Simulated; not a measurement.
## HfS2 (P-3m1): free strain along c against strain, fitted and tested on a withheld row

System: HfS2 (P-3m1), 2 S and 1 Hf in the cell. From the study “HfS2 (P-3m1): modes against biaxial strain in the (0001) plane, that of a and b”.

Method: DFT PBE+D3(BJ), scalar-relativistic, plane waves, PAW; PAW set soft_1. Settings shared by all rows: cutoff 420 eV. Spin-orbit coupling is left out, which can matter for the heavy elements here. Only the zone centre was solved, so an instability at another wavevector cannot show here.

Stress is positive in compression; energies are extrapolated to zero smearing, and E0 is that at rest; the axis is the normal of the plane; the edges not held and the atoms are relaxed in each cell.

The table, with one value held back:

```csv
strain (%),free strain along c (%)
-4,1.250
-3,0.981
-2,0.683
-1,?
0,0.000
1,-0.384
2,-0.795
3,-1.233
4,-1.698
```

**Question.** What free strain along c should the row at strain = -1 % hold? Fit a suitable law to the other rows.

**Law.** A free edge answers a strain in proportion at first, so a cubic holds the ratio and its change. In symbols, y = c0 + c1 x + c2 x² + c3 x³, both in %, with free strain along c in %.

**Fit.** Least squares on 8 rows gives c0 = -8.7755e-5, c1 = -0.36979, c2 = -0.013993 and c3 = 8.1331e-5.

```csv
strain (%),computed,fit,computed − fit
-4,1.250,1.2500,0.0000
-3,0.981,0.9811,-0.0001
-2,0.683,0.6829,0.0001
0,0.000,-0.0001,0.0001
1,-0.384,-0.3838,-0.0002
2,-0.795,-0.7950,0.0000
3,-1.233,-1.2332,0.0002
4,-1.698,-1.6979,-0.0001
```

At zero strain the ratio is −c1 = 0.37, the biaxial relaxation ratio of this plane.

**Prediction.** At strain = -1 % the law predicts 0.3556 %. The computed value is 0.356 %, within one unit of its last digit of the prediction. The row lies between fitted rows, so this is an interpolation. The miss is of the size of the rounding of the printed values.

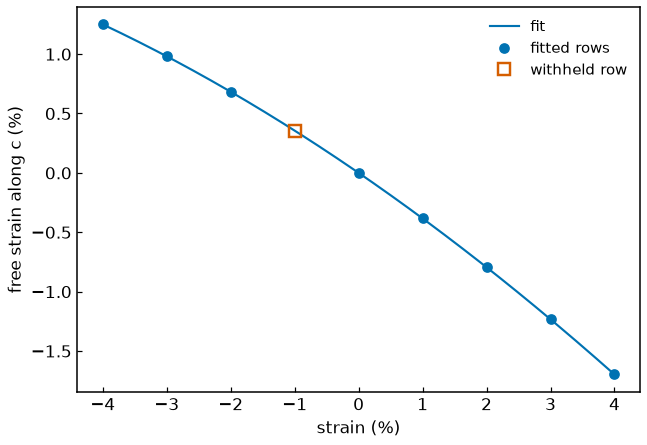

The rows, the fitted law and the withheld row.

Wall times in the study that this comes from, which may hold more runs than are used here (PBE+D3(BJ), HfS2, 3 atoms, cutoff 420 eV), all on 4 threads of Arm Neoverse V2, shared host:

| run | k-mesh | runs | wall time |
| --- | --- | --- | --- |
| cell relaxation | 9×9×6 | 1 | 12 s |
| cell relaxation | 12×12×8 | 9 | 10 to 14 s each |
| DFPT phonons | 12×12×8 | 9 | 2 to 2.7 min each |

[Logs are printed without paths, hosts, clocks, repeated set-up lines and the standing remarks that a program may print on its own settings, such as how far it seeks lower states.]

[Hosts, paths, dates, database ids (printed as entryN), source tags and the programs' standing remarks are cut or masked in the printed files.]
